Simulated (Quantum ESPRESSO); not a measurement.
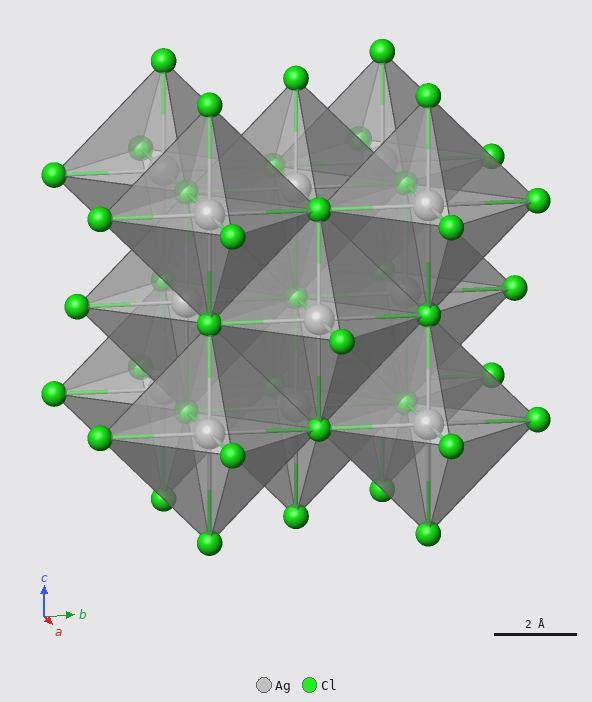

The structure (polyhedral view of the cell 4 times as large as that of the calculation, set on its symmetry axes, seen slightly off an axis; polyhedra are completed across the faces of the cell). An atom can appear more than once, as a periodic image.

**Band-structure run, with input and output: AgCl**

System: AgCl (Fm-3m, 2 atoms in the cell).
Method: Kohn-Sham DFT of a periodic cell, r2SCAN, SG15 PBE 1.2, no spin polarisation (Quantum ESPRESSO 7.5).

The structure derives from an entry of the Crystallography Open Database.

### Input
```
&CONTROL
  calculation = 'scf'
  prefix = 'pwscf'
  outdir = './tmp'
  pseudo_dir = './pseudo'
  tprnfor = .true.
  tstress = .true.
  disk_io = 'low'
/
&SYSTEM
  ibrav = 0
  nat = 2
  ntyp = 2
  ecutwfc = 70
  nbnd = 20
  input_dft = 'r2scan'
  occupations = 'smearing'
  smearing = 'fd'
  degauss = 0.00367493
  nosym = .true.
/
&ELECTRONS
  conv_thr = 1d-08
  electron_maxstep = 120
  mixing_beta = 0.5
/
ATOMIC_SPECIES
Ag   107.8682 Ag_ONCV_PBE-1.2.upf
Cl    35.4500 Cl_ONCV_PBE-1.2.upf
CELL_PARAMETERS angstrom
   0.0000000000    2.7350000000    2.7350000000
   2.7350000000    0.0000000000    2.7350000000
   2.7350000000    2.7350000000    0.0000000000
ATOMIC_POSITIONS crystal
Ag     0.0000000000    0.0000000000    0.0000000000
Cl     0.5000000000    0.5000000000    0.5000000000
K_POINTS automatic
6 6 6 0 0 0
```

### File bands.in
```
&CONTROL
  calculation = 'bands'
  prefix = 'pwscf'
  outdir = './tmp'
  pseudo_dir = './pseudo'
  disk_io = 'low'
  verbosity = 'high'
/
&SYSTEM
  ibrav = 0
  nat = 2
  ntyp = 2
  ecutwfc = 70
  nbnd = 20
  input_dft = 'r2scan'
  occupations = 'smearing'
  smearing = 'fd'
  degauss = 0.00367493
  nosym = .true.
/
&ELECTRONS
  conv_thr = 1d-08
  electron_maxstep = 120
  mixing_beta = 0.5
  diago_full_acc = .true.
  startingwfc = 'random'
/
ATOMIC_SPECIES
Ag   107.8682 Ag_ONCV_PBE-1.2.upf
Cl    35.4500 Cl_ONCV_PBE-1.2.upf
CELL_PARAMETERS angstrom
   0.0000000000    2.7350000000    2.7350000000
   2.7350000000    0.0000000000    2.7350000000
   2.7350000000    2.7350000000    0.0000000000
ATOMIC_POSITIONS crystal
Ag     0.0000000000    0.0000000000    0.0000000000
Cl     0.5000000000    0.5000000000    0.5000000000
K_POINTS crystal
60
 0.0000000000  0.0000000000  0.0000000000 1
 0.0625000000  0.0000000000  0.0625000000 1
 0.1250000000  0.0000000000  0.1250000000 1
 0.1875000000  0.0000000000  0.1875000000 1
 0.2500000000  0.0000000000  0.2500000000 1
 0.3125000000  0.0000000000  0.3125000000 1
 0.3750000000  0.0000000000  0.3750000000 1
 0.4375000000  0.0000000000  0.4375000000 1
 0.5000000000  0.0000000000  0.5000000000 1
 0.5000000000  0.0625000000  0.5625000000 1
 0.5000000000  0.1250000000  0.6250000000 1
 0.5000000000  0.1875000000  0.6875000000 1
 0.5000000000  0.2500000000  0.7500000000 1
 0.4375000000  0.3125000000  0.7500000000 1
 0.3750000000  0.3750000000  0.7500000000 1
 0.3375000000  0.3375000000  0.6750000000 1
 0.3000000000  0.3000000000  0.6000000000 1
 0.2625000000  0.2625000000  0.5250000000 1
 0.2250000000  0.2250000000  0.4500000000 1
 0.1875000000  0.1875000000  0.3750000000 1
 0.1500000000  0.1500000000  0.3000000000 1
 0.1125000000  0.1125000000  0.2250000000 1
 0.0750000000  0.0750000000  0.1500000000 1
 0.0375000000  0.0375000000  0.0750000000 1
 0.0000000000  0.0000000000  0.0000000000 1
 0.0625000000  0.0625000000  0.0625000000 1
 0.1250000000  0.1250000000  0.1250000000 1
 0.1875000000  0.1875000000  0.1875000000 1
 0.2500000000  0.2500000000  0.2500000000 1
 0.3125000000  0.3125000000  0.3125000000 1
 0.3750000000  0.3750000000  0.3750000000 1
 0.4375000000  0.4375000000  0.4375000000 1
 0.5000000000  0.5000000000  0.5000000000 1
 0.5250000000  0.4500000000  0.5250000000 1
 0.5500000000  0.4000000000  0.5500000000 1
 0.5750000000  0.3500000000  0.5750000000 1
 0.6000000000  0.3000000000  0.6000000000 1
 0.6250000000  0.2500000000  0.6250000000 1
 0.5833333333  0.2500000000  0.6666666667 1
 0.5416666667  0.2500000000  0.7083333333 1
 0.5000000000  0.2500000000  0.7500000000 1
 0.5000000000  0.2857142857  0.7142857143 1
 0.5000000000  0.3214285714  0.6785714286 1
 0.5000000000  0.3571428571  0.6428571429 1
 0.5000000000  0.3928571429  0.6071428571 1
 0.5000000000  0.4285714286  0.5714285714 1
 0.5000000000  0.4642857143  0.5357142857 1
 0.5000000000  0.5000000000  0.5000000000 1
 0.4821428571  0.4821428571  0.5357142857 1
 0.4642857143  0.4642857143  0.5714285714 1
 0.4464285714  0.4464285714  0.6071428571 1
 0.4285714286  0.4285714286  0.6428571429 1
 0.4107142857  0.4107142857  0.6785714286 1
 0.3928571429  0.3928571429  0.7142857143 1
 0.3750000000  0.3750000000  0.7500000000 1
 0.6250000000  0.2500000000  0.6250000000 1
 0.5937500000  0.1875000000  0.5937500000 1
 0.5625000000  0.1250000000  0.5625000000 1
 0.5312500000  0.0625000000  0.5312500000 1
 0.5000000000  0.0000000000  0.5000000000 1
```

Launch command:
```bash
OMP_NUM_THREADS=1 mpirun -n 4 pw.x -nk 4 -in pw.in > pw.out
OMP_NUM_THREADS=1 mpirun -n 4 pw.x -nk 4 -in bands.in > bands.out
```

### Log
```
This program is part of the open-source Quantum ESPRESSO suite
     for quantum simulation of materials; please cite
         "P. Giannozzi et al., J. Phys.:Condens. Matter 21 395502 (2009);
         "P. Giannozzi et al., J. Phys.:Condens. Matter 29 465901 (2017);
         "P. Giannozzi et al., J. Chem. Phys. 152 154105 (2020);
          URL
     in publications or presentations arising from this work. More details at

     IMPORTANT: XC functional enforced from input :
     Exchange-correlation= R2SCAN
                           (   0   0   0   0   0 497 498)
     Any further DFT definition will be discarded
     Please, verify this is what you really want

     K-points division:     npool     =       4
     Subspace diagonalization in iterative solution of the eigenvalue problem:
     a serial algorithm will be used

     G-vector sticks info
     --------------------
     sticks:   dense  smooth     PW     G-vecs:    dense   smooth      PW
     Sum        1039    1039    313                22075    22075    3695

     Using Slab Decomposition

     bravais-lattice index     =            0
     lattice parameter (alat)  =       7.3092  a.u.
     unit-cell volume          =     276.1205 (a.u.)^3
     number of atoms/cell      =            2
     number of atomic types    =            2
     number of electrons       =        26.00
     number of Kohn-Sham states=           20
     kinetic-energy cutoff     =      70.0000  Ry
     charge density cutoff     =     280.0000  Ry
     scf convergence threshold =      1.0E-08
     mixing beta               =       0.5000
     number of iterations used =            8  plain     mixing
     Exchange-correlation= R2SCAN
                           (   0   0   0   0   0 497 498)

     celldm(1)=   7.309223  celldm(2)=   0.000000  celldm(3)=   0.000000
     celldm(4)=   0.000000  celldm(5)=   0.000000  celldm(6)=   0.000000

     crystal axes: (cart. coord. in units of alat)
               a(1) = (   0.000000   0.707107   0.707107 )
               a(2) = (   0.707107   0.000000   0.707107 )
               a(3) = (   0.707107   0.707107   0.000000 )

     reciprocal axes: (cart. coord. in units 2 pi/alat)
               b(1) = ( -0.707107  0.707107  0.707107 )
               b(2) = (  0.707107 -0.707107  0.707107 )
               b(3) = (  0.707107  0.707107 -0.707107 )

     PseudoPot. # 1 for Ag read from file:
     Ag_ONCV_PBE-1.2.upf
     Pseudo is Norm-conserving, Zval = 19.0
     Generated using ONCVPSP code by D. R. Hamann
     Using radial grid of  602 points,  6 beta functions with:
                l(1) =   0
                l(2) =   0
                l(3) =   1
                l(4) =   1
                l(5) =   2
                l(6) =   2

     PseudoPot. # 2 for Cl read from file:
     Cl_ONCV_PBE-1.2.upf
     Pseudo is Norm-conserving, Zval =  7.0
     Generated using ONCVPSP code by D. R. Hamann
     Using radial grid of  602 points,  4 beta functions with:
                l(1) =   0
                l(2) =   0
                l(3) =   1
                l(4) =   1

     atomic species   valence    mass     pseudopotential
     Ag               19.00   107.86820     Ag( 1.00)
     Cl                7.00    35.45000     Cl( 1.00)

     No symmetry found

   Cartesian axes

     site n.     atom                  positions (alat units)
         1        Ag     tau(   1) = (   0.0000000   0.0000000   0.0000000  )
         2        Cl     tau(   2) = (   0.7071068   0.7071068   0.7071068  )

     number of k points=   112  Fermi-Dirac smearing, width (Ry)=  0.0037

     Number of k-points >= 100: set verbosity='high' to print them.

     Dense  grid:    22075 G-vectors     FFT dimensions: (  40,  40,  40)

     WARNING: libxc functional with ID  497 depends
      on external parameters: check the user_guide of
      QE if you need to modify them or to check their
      default values.

     WARNING: libxc functional with ID  498 depends
      on external parameters: check the user_guide of
      QE if you need to modify them or to check their
      default values.

     Initial potential from superposition of free atoms

     starting charge      25.9563, renormalised to      26.0000
     Starting wfcs are random

     Self-consistent Calculation

     iteration #  1     ecut=    70.00 Ry     beta= 0.50
     Davidson diagonalization with overlap
     ethr =  1.00E-02,  avg # of iterations =  9.0

     total energy              =    -317.87304212 Ry
     estimated scf accuracy    <      22.31123578 Ry

     iteration #  2     ecut=    70.00 Ry     beta= 0.50
     Davidson diagonalization with overlap
     ethr =  1.00E-02,  avg # of iterations =  1.0

     total energy              =    -317.95889814 Ry
     estimated scf accuracy    <       6.08469852 Ry

     iteration #  3     ecut=    70.00 Ry     beta= 0.50
     Davidson diagonalization with overlap
     ethr =  1.00E-02,  avg # of iterations =  1.0

     total energy              =    -317.96312440 Ry
     estimated scf accuracy    <       0.01084366 Ry

     iteration #  4     ecut=    70.00 Ry     beta= 0.50
     Davidson diagonalization with overlap
     ethr =  4.17E-05,  avg # of iterations =  4.6

     total energy              =    -317.96403512 Ry
     estimated scf accuracy    <       0.00106994 Ry

     iteration #  5     ecut=    70.00 Ry     beta= 0.50
     Davidson diagonalization with overlap
     ethr =  4.12E-06,  avg # of iterations =  3.2

     total energy              =    -317.96411924 Ry
     estimated scf accuracy    <       0.00031474 Ry

     iteration #  6     ecut=    70.00 Ry     beta= 0.50
     Davidson diagonalization with overlap
     ethr =  1.21E-06,  avg # of iterations =  2.0

     total energy              =    -317.96413312 Ry
     estimated scf accuracy    <       0.00015116 Ry

     iteration #  7     ecut=    70.00 Ry     beta= 0.50
     Davidson diagonalization with overlap
     ethr =  5.81E-07,  avg # of iterations =  1.0

     total energy              =    -317.96413684 Ry
     estimated scf accuracy    <       0.00000973 Ry

     iteration #  8     ecut=    70.00 Ry     beta= 0.50
     Davidson diagonalization with overlap
     ethr =  3.74E-08,  avg # of iterations =  2.0

     total energy              =    -317.96413748 Ry
     estimated scf accuracy    <       0.00000095 Ry

     iteration #  9     ecut=    70.00 Ry     beta= 0.50
     Davidson diagonalization with overlap
     ethr =  3.65E-09,  avg # of iterations =  2.0

     total energy              =    -317.96413754 Ry
     estimated scf accuracy    <       0.00000104 Ry

     iteration # 10     ecut=    70.00 Ry     beta= 0.50
     Davidson diagonalization with overlap
     ethr =  3.65E-09,  avg # of iterations =  1.0

     total energy              =    -317.96413755 Ry
     estimated scf accuracy    <       0.00000017 Ry

     iteration # 11     ecut=    70.00 Ry     beta= 0.50
     Davidson diagonalization with overlap
     ethr =  6.59E-10,  avg # of iterations =  2.0

     total energy              =    -317.96413756 Ry
     estimated scf accuracy    <       0.00000007 Ry

     iteration # 12     ecut=    70.00 Ry     beta= 0.50
     Davidson diagonalization with overlap
     ethr =  2.82E-10,  avg # of iterations =  1.0

     total energy              =    -317.96413756 Ry
     estimated scf accuracy    <       0.00000001 Ry

     iteration # 13     ecut=    70.00 Ry     beta= 0.50
     Davidson diagonalization with overlap
     ethr =  5.24E-11,  avg # of iterations =  1.0

     End of self-consistent calculation

     Number of k-points >= 100: set verbosity='high' to print the bands.

     the Fermi energy is     9.4280 ev

!    total energy              =    -317.96413756 Ry
     estimated scf accuracy    <          5.1E-09 Ry
     smearing contrib. (-TS)   =      -0.00000000 Ry
     internal energy E=F+TS    =    -317.96413755 Ry

     The total energy is F=E-TS. E is the sum of the following terms:
     one-electron contribution =    -168.22397772 Ry
     hartree contribution      =      93.36469202 Ry
     xc contribution           =     -33.20797868 Ry
     ewald contribution        =    -209.89687317 Ry

     convergence has been achieved in  13 iterations

     Forces acting on atoms (cartesian axes, Ry/au):

     atom    1 type  1   force =    -0.00000000    0.00000002   -0.00000002
     atom    2 type  2   force =     0.00000000   -0.00000002    0.00000002

     Total force =     0.000000     Total SCF correction =     0.000000
     SCF correction compared to forces is large: reduce conv_thr to get better values

     Computing stress (Cartesian axis) and pressure

          total   stress  (Ry/bohr**3)                   (kbar)     P=       23.64
   0.00016071  -0.00000000   0.00000000           23.64       -0.00        0.00
  -0.00000000   0.00016071  -0.00000000           -0.00       23.64       -0.00
   0.00000000  -0.00000000   0.00016071            0.00       -0.00       23.64

=------------------------------------------------------------------------------=
   JOB DONE.
=------------------------------------------------------------------------------=
```

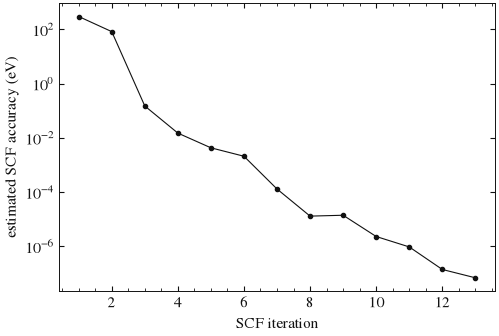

Convergence of the self-consistent field: estimated SCF accuracy against the iteration. The field takes 13 iterations in all.

### Summary

- outcome: converged
- space group (tolerance 0.01 Å): Fm-3m (225)
- electrons treated: 26
- free energy: −4326.1225 eV
- Fermi energy: 9.428 eV
- gap on the k-point mesh: 1.40 eV
- gap on the band path: 1.40 eV
- pressure: 2.36 GPa
- largest force (length of the vector): under 0.001 eV/Å
- hardware: 4 threads of Arm Neoverse V1, 24 GiB of memory available, shared host
- wall time: 2.1 min (CPU time 8.5 min)
- peak memory: 0.4 GiB

### Notes

Further notes kept with the run: potentials made for another functional; this file of Cl or I parts from the other sets. Notes on the run: SCF correction compared to forces is large. Points of doubt noted for this run: potentials made for another functional; this file of cl or i parts from the other sets.
